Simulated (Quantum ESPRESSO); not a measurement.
# TbAs: which magnetic order is lowest, part 2 of 2

Aim: find out which collinear order of TbAs costs least.

Quantum ESPRESSO 7.5; PBE with U = 6 eV on Tb f (atomic projectors); plane waves with SSSP 1.3 efficiency PBE potentials, no spin-orbit coupling.

So far, absolute magnetization (μB): step 2 (run 1, typed as ferro +) 6.14.

### 3. Run 2, typed as antiferro q=(0,1/2,1/2) +−

This order needs a doubled cell of 4 atoms. The wavevector q is in fractions of the reciprocal vectors of the crystal's primitive cell, as the cells of these inputs are built from it; moments change sign between cells as cos(2π q·R).

Contents of pw.in:

```
&CONTROL
  calculation = 'scf'
  prefix = 'pwscf'
  outdir = './tmp'
  pseudo_dir = './pseudo'
  disk_io = 'nowf'
/
&SYSTEM
  ibrav = 0
  nat = 4
  ntyp = 3
  ecutwfc = 50
  ecutrho = 400
  nbnd = 33
  occupations = 'smearing'
  smearing = 'fd'
  degauss = 0.00367493
  nspin = 2
  starting_magnetization(1) = 0.3158
  starting_magnetization(2) = -0.3158
  starting_magnetization(3) = 0
/
&ELECTRONS
  conv_thr = 8d-09
  electron_maxstep = 150
  mixing_beta = 0.3
/
ATOMIC_SPECIES
Tb1   158.9254 Tb.paw.z_19.atompaw.wentzcovitch.v1.2.upf
Tb2   158.9254 Tb.paw.z_19.atompaw.wentzcovitch.v1.2.upf
As     74.9216 As.pbe-n-rrkjus_psl.0.2.UPF
CELL_PARAMETERS angstrom
   0.0000000000    2.9120000000    2.9120000000
   5.8240000000    0.0000000000    5.8240000000
   5.8240000000    2.9120000000    2.9120000000
ATOMIC_POSITIONS crystal
Tb1     0.5000000000    0.0000000000    0.5000000000
Tb2     0.5000000000    0.5000000000    0.5000000000
As      0.0000000000    0.0000000000    0.0000000000
As      0.0000000000    0.5000000000    0.0000000000
K_POINTS automatic
8 4 8 0 0 0
HUBBARD {atomic}
U Tb1-4f 6.0000
U Tb2-4f 6.0000
```

Launch:

```bash
$ OMP_NUM_THREADS=1 mpirun -n 2 pw.x -nk 2 -in pw.in > pw.out
```

The program printed:

```text
[banner, memory and clock lines left out]
Program PWSCF v.7.5 starts

     file Tb.paw.z_19.atompaw.wentzcovitch.v1.2.upf: wavefunction(s)  6S 0P 5D 0D 4F 0F renormalized
     file Tb.paw.z_19.atompaw.wentzcovitch.v1.2.upf: wavefunction(s)  6S 0P 5D 0D 4F 0F renormalized
     Message from routine setup:
     using ibrav=0 with symmetry is DISCOURAGED, use correct ibrav instead

     bravais-lattice index     =            0
     lattice parameter (alat)  =       7.7823  a.u.
     unit-cell volume          =     666.5469 (a.u.)^3
     number of atoms/cell      =            4
     number of atomic types    =            3
     number of electrons       =        48.00
     number of Kohn-Sham states=           33
     kinetic-energy cutoff     =      50.0000  Ry
     charge density cutoff     =     400.0000  Ry
     scf convergence threshold =      8.0E-09
     mixing beta               =       0.3000
     number of iterations used =            8  plain     mixing
     Exchange-correlation= PBE
                           (   1   4   3   4   0   0   0)
     Hubbard projectors: atomic
     Hubbard parameters of DFT+U (Dudarev formulation) in eV:
     U(Tb1-4f) =  6.0000
     U(Tb2-4f) =  6.0000

     Internal variables: lda_plus_u =T, lda_plus_u_kind = 0

     Internal variables: orbital_resolved =F, hub_pot_fix =F, apply_U = F

     celldm(1)=   7.782251  celldm(2)=   0.000000  celldm(3)=   0.000000
     celldm(4)=   0.000000  celldm(5)=   0.000000  celldm(6)=   0.000000

     crystal axes: (cart. coord. in units of alat)
               a(1) = (   0.000000   0.707107   0.707107 )
               a(2) = (   1.414214   0.000000   1.414214 )
               a(3) = (   1.414214   0.707107   0.707107 )

     reciprocal axes: (cart. coord. in units 2 pi/alat)
               b(1) = ( -0.707107  0.707107  0.707107 )
               b(2) = ( -0.000000 -0.707107  0.707107 )
               b(3) = (  0.707107  0.707107 -0.707107 )

     PseudoPot. # 1 for Tb read from file:
     Tb.paw.z_19.atompaw.wentzcovitch.v1.2.upf
     Pseudo is Projector augmented-wave + core cor, Zval = 19.0

     PseudoPot. # 2 for Tb read from file:
     Tb.paw.z_19.atompaw.wentzcovitch.v1.2.upf
     Pseudo is Projector augmented-wave + core cor, Zval = 19.0

     PseudoPot. # 3 for As read from file:
     As.pbe-n-rrkjus_psl.0.2.UPF
     Pseudo is Ultrasoft + core correction, Zval =  5.0

     atomic species   valence    mass     pseudopotential
     Tb1              19.00   158.92540     Tb( 1.00)
     Tb2              19.00   158.92540     Tb( 1.00)
     As                5.00    74.92160     As( 1.00)

     Starting magnetic structure
     atomic species   magnetization
     Tb1             0.316
     Tb2            -0.316
     As              0.000

     16 Sym. Ops., with inversion, found

   Cartesian axes

     site n.     atom                  positions (alat units)
         1        Tb1    tau(   1) = (   0.7071068   0.7071068   0.7071068  )
         2        Tb2    tau(   2) = (   1.4142136   0.7071068   1.4142136  )
         3        As     tau(   3) = (   0.0000000   0.0000000   0.0000000  )
         4        As     tau(   4) = (   0.7071068   0.0000000   0.7071068  )

     number of k points=    39  Fermi-Dirac smearing, width (Ry)=  0.0037
                       cart. coord. in units 2pi/alat
        k(    1) = (   0.0000000   0.0000000   0.0000000), wk =   0.0039062
        k(    2) = (   0.0883883   0.0883883  -0.0883883), wk =   0.0312500
        k(    3) = (   0.1767767   0.1767767  -0.1767767), wk =   0.0312500
        k(    4) = (   0.2651650   0.2651650  -0.2651650), wk =   0.0312500
        k(    5) = (  -0.3535534  -0.3535534   0.3535534), wk =   0.0078125
        [... 34 further k-points ...]

     Dense  grid:    90107 G-vectors     FFT dimensions: (  50, 100,  90)

     Smooth grid:    31893 G-vectors     FFT dimensions: (  36,  72,  64)

     Generating pointlists ...
     new r_m :   0.2917 (alat units)  2.2699 (a.u.) for type    1
     new r_m :   0.2917 (alat units)  2.2699 (a.u.) for type    2
     new r_m :   0.2917 (alat units)  2.2699 (a.u.) for type    3

     Initial potential from superposition of free atoms

     starting charge      47.9907, renormalised to      48.0000

     STARTING HUBBARD OCCUPATIONS:

     =================== HUBBARD OCCUPATIONS ===================
     ------------------------ ATOM    1 ------------------------
     Tr[ns(  1)] (up, down, total) =   7.00000  1.00000  8.00000
     Atomic magnetic moment for atom   1 =   6.00000
     [... lines left out ...]
     ------------------------ ATOM    2 ------------------------
     Tr[ns(  2)] (up, down, total) =   1.00000  7.00000  8.00000
     Atomic magnetic moment for atom   2 =  -6.00000
     [... lines left out ...]
     Number of occupied Hubbard levels =   16.0000

     Atomic wfc used for Hubbard projectors are NOT orthogonalized

     Starting wfcs are   72 randomized atomic wfcs
     Checking if some PAW data can be deallocated...

     Self-consistent Calculation

     iteration #  1     ecut=    50.00 Ry     beta= 0.30
     Davidson diagonalization with overlap
     ethr =  1.00E-02,  avg # of iterations =  2.0

     =================== HUBBARD OCCUPATIONS ===================
     ------------------------ ATOM    1 ------------------------
     Tr[ns(  1)] (up, down, total) =   7.01375  1.24345  8.25720
     Atomic magnetic moment for atom   1 =   5.77029
     [... lines left out ...]
     ------------------------ ATOM    2 ------------------------
     Tr[ns(  2)] (up, down, total) =   0.12707  7.01355  7.14062
     Atomic magnetic moment for atom   2 =  -6.88648
     [... lines left out ...]
     Number of occupied Hubbard levels =   15.3978

     total energy              =   -1493.48082609 Ry
     estimated scf accuracy    <       1.32068886 Ry

     total magnetization       =    -1.14 Bohr mag/cell
     absolute magnetization    =    13.47 Bohr mag/cell

     iteration #  2     ecut=    50.00 Ry     beta= 0.30
     Davidson diagonalization with overlap
     ethr =  2.75E-03,  avg # of iterations =  2.5

     total energy              =   -1492.35483688 Ry
     estimated scf accuracy    <      34.60675401 Ry

     total magnetization       =     6.64 Bohr mag/cell
     absolute magnetization    =     7.76 Bohr mag/cell

     [... further iterations left out ...]

     iteration # 65     ecut=    50.00 Ry     beta= 0.30
     Davidson diagonalization with overlap
     ethr =  1.56E-09,  avg # of iterations =  1.9

     total energy              =   -1494.19718539 Ry
     estimated scf accuracy    <       0.00000002 Ry

     total magnetization       =    -0.11 Bohr mag/cell
     absolute magnetization    =    12.40 Bohr mag/cell

     iteration # 66     ecut=    50.00 Ry     beta= 0.30
     Davidson diagonalization with overlap
     ethr =  3.28E-11,  avg # of iterations =  5.8

     Magnetic moment per site  (integrated on atomic sphere of radius R)
     atom   1 (R=0.292)  charge= 16.4109  magn=  6.0404
     atom   2 (R=0.292)  charge= 16.3761  magn= -6.1514
     atom   3 (R=0.292)  charge=  3.9147  magn=  0.0111
     atom   4 (R=0.292)  charge=  3.9308  magn= -0.0253

     End of self-consistent calculation

     =================== HUBBARD OCCUPATIONS ===================
     ------------------------ ATOM    1 ------------------------
     Tr[ns(  1)] (up, down, total) =   7.01401  1.02754  8.04156
     Atomic magnetic moment for atom   1 =   5.98647
     [... lines left out ...]
     ------------------------ ATOM    2 ------------------------
     Tr[ns(  2)] (up, down, total) =   0.94684  7.01380  7.96064
     Atomic magnetic moment for atom   2 =  -6.06697
     [... lines left out ...]
     Number of occupied Hubbard levels =   16.0022

     [... lines left out ...]
     the Fermi energy is    11.2962 ev

!    total energy              =   -1494.19718540 Ry
     estimated scf accuracy    <          3.7E-09 Ry
     smearing contrib. (-TS)   =      -0.00610878 Ry
     internal energy E=F+TS    =   -1494.19107661 Ry

     The total energy is F=E-TS. E is the sum of the following terms:
     one-electron contribution =    -287.11272551 Ry
     hartree contribution      =     169.89107118 Ry
     xc contribution           =     -70.20532676 Ry
     ewald contribution        =    -359.23100625 Ry
     Hubbard energy            =       0.14669203 Ry
     one-center paw contrib.   =    -947.67978131 Ry

     total magnetization       =    -0.11 Bohr mag/cell
     absolute magnetization    =    12.40 Bohr mag/cell

     convergence has been achieved in  66 iterations
```

Run time: 16 min. Hardware: 2 MPI ranks of Arm Neoverse V2, shared host; peak memory 1.3 GiB.

Spin moment in the atom's sphere by atom:

| atom | spin moment in the atom's sphere (μB) |
| --- | --- |
| Tb1 | 6.04 |
| Tb2 | -6.15 |
| As3 | 0.01 |
| As4 | -0.03 |

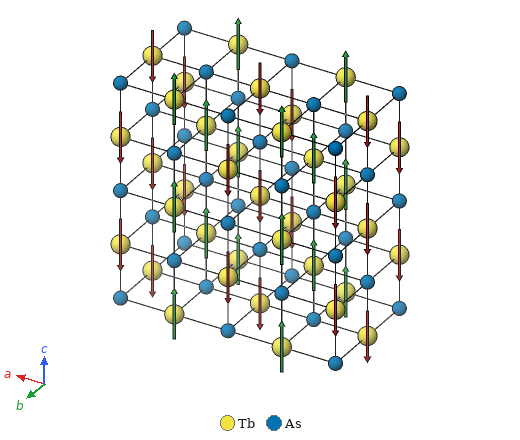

Spin moment in the atom's sphere as arrows, the longest 6.15 μB. Up and down stand for the sign. Arrows give size and sign along the axis of quantisation, drawn up and down the page. The two directions have two colours. 2×1×2 conventional cells are drawn. Some periodic images of atoms are drawn too.

Numbers from this step:

* smearing term TS: 0.08311 eV
* magnetization: -0.11 μB
* absolute magnetization: 12.40 μB
* final state: antiferromagnetic

### 4. Run 3, typed as antiferro q=(0,0,1/2) +−

This order needs a doubled cell of 4 atoms.

Changes to pw.in since step 3:

```diff
@@ -33,11 +33,11 @@
    0.0000000000    2.9120000000    2.9120000000
-   5.8240000000    0.0000000000    5.8240000000
-   5.8240000000    2.9120000000    2.9120000000
+   2.9120000000    0.0000000000    2.9120000000
+   5.8240000000    5.8240000000    0.0000000000
 ATOMIC_POSITIONS crystal
-Tb1     0.5000000000    0.0000000000    0.5000000000
-Tb2     0.5000000000    0.5000000000    0.5000000000
+Tb1     0.5000000000    0.5000000000    0.2500000000
+Tb2     0.5000000000    0.5000000000    0.7500000000
 As      0.0000000000    0.0000000000    0.0000000000
-As      0.0000000000    0.5000000000    0.0000000000
+As      0.0000000000    0.0000000000    0.5000000000
 K_POINTS automatic
-8 4 8 0 0 0
+8 8 4 0 0 0
 HUBBARD {atomic}
```

The program printed:

```text
     [... lines left out ...]
Program PWSCF v.7.5 starts
     [... lines left out ...]
     number of atoms/cell      =            4
     [... lines left out ...]
     number of electrons       =        48.00
     number of Kohn-Sham states=           33
     kinetic-energy cutoff     =      50.0000  Ry
     charge density cutoff     =     400.0000  Ry
     scf convergence threshold =      8.0E-09
     [... lines left out ...]
     12 Sym. Ops., with inversion, found ( 6 have fractional translation)
     [... lines left out ...]
     number of k points=    35  Fermi-Dirac smearing, width (Ry)=  0.0037
     [... lines left out ...]
     iteration #100     ecut=    50.00 Ry     beta= 0.30
     [... lines left out ...]
     Magnetic moment per site  (integrated on atomic sphere of radius R)
     atom   1 (R=0.292)  charge= 16.4907  magn=  5.8061
     atom   2 (R=0.292)  charge= 16.3402  magn= -6.2889
     atom   3 (R=0.292)  charge=  3.9162  magn=  0.0052
     atom   4 (R=0.292)  charge=  3.9162  magn=  0.0052
     [... lines left out ...]
     Tr[ns(  1)] (up, down, total) =   7.01252  1.25268  8.26520
     [... lines left out ...]
     Tr[ns(  2)] (up, down, total) =   0.84500  7.01268  7.85768
     [... lines left out ...]
     the Fermi energy is    11.1696 ev
!    total energy              =   -1494.09581881 Ry
     estimated scf accuracy    <          7.3E-09 Ry
     smearing contrib. (-TS)   =      -0.01102178 Ry
     [... lines left out ...]
     total magnetization       =    -0.48 Bohr mag/cell
     absolute magnetization    =    12.33 Bohr mag/cell
     convergence has been achieved in 100 iterations
```

It took 18 min on 2 MPI ranks; peak memory 1.3 GiB.

Spin moment in the atom's sphere by atom:

| atom | spin moment in the atom's sphere (μB) |
| --- | --- |
| Tb1 | 5.81 |
| Tb2 | -6.29 |
| As3 | 0.01 |
| As4 | 0.01 |

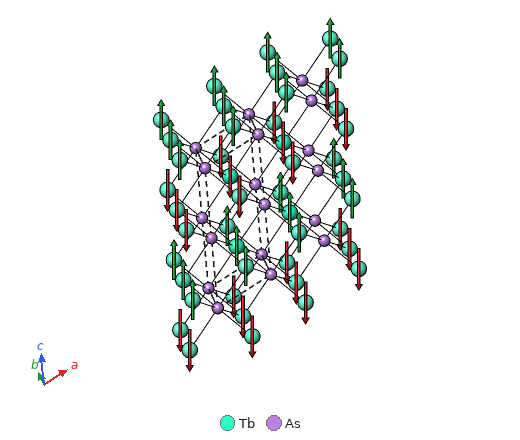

Spin moment in the atom's sphere as arrows, the longest 6.29 μB. Up and down stand for the sign. Arrows give size and sign along the axis of quantisation, drawn up and down the page. The two directions have two colours. 2×1×1 cells are drawn. Some periodic images of atoms are drawn too.

Read from the output:

```yaml
smearing_term_ts: 0.1500 eV
magnetization: -0.483 μB
absolute_magnetization: 12.33 μB
final_state: antiferromagnetic
```

### 5. Run 4, typed as no spin polarisation

Contents of pw.in:

```
&CONTROL
  calculation = 'scf'
  prefix = 'pwscf'
  outdir = './tmp'
  pseudo_dir = './pseudo'
  disk_io = 'nowf'
/
&SYSTEM
  ibrav = 0
  nat = 2
  ntyp = 2
  ecutwfc = 50
  ecutrho = 400
  nbnd = 19
  occupations = 'smearing'
  smearing = 'fd'
  degauss = 0.00367493
/
&ELECTRONS
  conv_thr = 4d-09
  electron_maxstep = 150
  mixing_beta = 0.3
/
ATOMIC_SPECIES
Tb    158.9254 Tb.paw.z_19.atompaw.wentzcovitch.v1.2.upf
As     74.9216 As.pbe-n-rrkjus_psl.0.2.UPF
CELL_PARAMETERS angstrom
   0.0000000000    2.9120000000    2.9120000000
   2.9120000000    0.0000000000    2.9120000000
   2.9120000000    2.9120000000    0.0000000000
ATOMIC_POSITIONS crystal
Tb      0.5000000000    0.5000000000    0.5000000000
As      0.0000000000    0.0000000000    0.0000000000
K_POINTS automatic
8 8 8 0 0 0
HUBBARD {atomic}
U Tb-4f 6.0000
```

The program printed:

```text
     [... lines left out ...]
Program PWSCF v.7.5 starts
     [... lines left out ...]
     number of atoms/cell      =            2
     [... lines left out ...]
     number of electrons       =        24.00
     number of Kohn-Sham states=           19
     kinetic-energy cutoff     =      50.0000  Ry
     charge density cutoff     =     400.0000  Ry
     scf convergence threshold =      4.0E-09
     [... lines left out ...]
     48 Sym. Ops., with inversion, found
     [... lines left out ...]
     number of k points=    29  Fermi-Dirac smearing, width (Ry)=  0.0037
     [... lines left out ...]
     iteration # 29     ecut=    50.00 Ry     beta= 0.30
     [... lines left out ...]
     Tr[ns(  1)] =   8.73737
     [... lines left out ...]
     the Fermi energy is    10.3037 ev
!    total energy              =    -746.22305270 Ry
     estimated scf accuracy    <          3.9E-09 Ry
     smearing contrib. (-TS)   =      -0.01500239 Ry
     [... lines left out ...]
     convergence has been achieved in  29 iterations
```

Elapsed: 48 s, on 2 MPI ranks; peak memory 0.58 GiB.

Read from the output:

```yaml
smearing_term_ts: 0.2041 eV
final_state: non-magnetic (no spin polarisation)
```

### 6. Ranking

An order is kept where moments of 0.15 μB or more survive with the typed signs; meshes match where a doubled cell samples the same k points as the first cell.

Orders:

| start | final state | typed order kept | energy over the lowest (meV a seeded atom) | largest site moment (μB) | net moment (μB a cell of the first run) | mesh matched | CPU time (s) |
| --- | --- | --- | --- | --- | --- | --- | --- |
| ferro + | ferromagnetic | yes | 747.1 | 6.044 | 6.074 | yes | 90.28 |
| antiferro q=(0,1/2,1/2) +- | antiferromagnetic | yes | 0 | 6.151 | 0.05523 | yes | 1905 |
| antiferro q=(0,0,1/2) +- | antiferromagnetic | yes | 689.6 | 6.289 | 0.2414 | yes | 2163 |
| no spin polarisation | non-magnetic | - | 11912 | 0 | 0 | yes | 96.65 |

### 7. Fillings of the first corrected shells

| start | type | spin | occupation numbers |
| --- | --- | --- | --- |
| ferro + | Tb | up | 1.002 1.002 1.002 1.002 1.002 1.002 1.002 |
| ferro + | Tb | down | 0.001 0.003 0.003 0.003 0.342 0.342 0.342 |
| antiferro q=(0,1/2,1/2) +- | Tb1 | up | 1.002 1.002 1.002 1.002 1.002 1.002 1.002 |
| antiferro q=(0,1/2,1/2) +- | Tb1 | down | 0.001 0.003 0.003 0.004 0.010 0.010 0.997 |
| antiferro q=(0,1/2,1/2) +- | Tb2 | up | 0.001 0.009 0.009 0.016 0.227 0.342 0.342 |
| antiferro q=(0,1/2,1/2) +- | Tb2 | down | 1.002 1.002 1.002 1.002 1.002 1.002 1.002 |
| antiferro q=(0,0,1/2) +- | Tb1 | up | 1.001 1.001 1.002 1.002 1.002 1.002 1.002 |
| antiferro q=(0,0,1/2) +- | Tb1 | down | 0.000 0.002 0.003 0.003 0.006 0.619 0.619 |
| antiferro q=(0,0,1/2) +- | Tb2 | up | 0.120 0.120 0.120 0.120 0.121 0.122 0.122 |
| antiferro q=(0,0,1/2) +- | Tb2 | down | 1.002 1.002 1.002 1.002 1.002 1.002 1.002 |

### 8. What came out

| Quantity | Value |
| --- | --- |
| moments, largest by run | 6.04, 6.15, 6.29, 0 μB |
| spread of the energies of the runs with moments | 747 meV a seeded atom |

**Reading.** Under a U these runs seem to end in unlike orbital states: the fillings of their corrected shells differ, or their energies lie too far apart for exchange alone. The differences are then no exchange energies, and the ranking says little of the magnetic order. Seeding all runs from one set of occupation matrices is the usual remedy. Open 4f shells have many stationary orbital fillings, so the state need not be the lowest, and spin-only moments miss the orbital part.

[Logs and program files are shortened in this print: banners, set-up blocks, solver, clock and traceback lines can be left out without a mark of their own.]

[Logs are printed without paths, hosts, clocks, repeated set-up lines and the standing remarks that a program may print on its own settings, such as how far it seeks lower states.]

[Hosts, paths, dates, database ids (printed as entryN), source tags and the programs' standing remarks are cut or masked in the printed files.]

[Where a cell is said to come from a database of computed structures, the database is the Materials Project.]
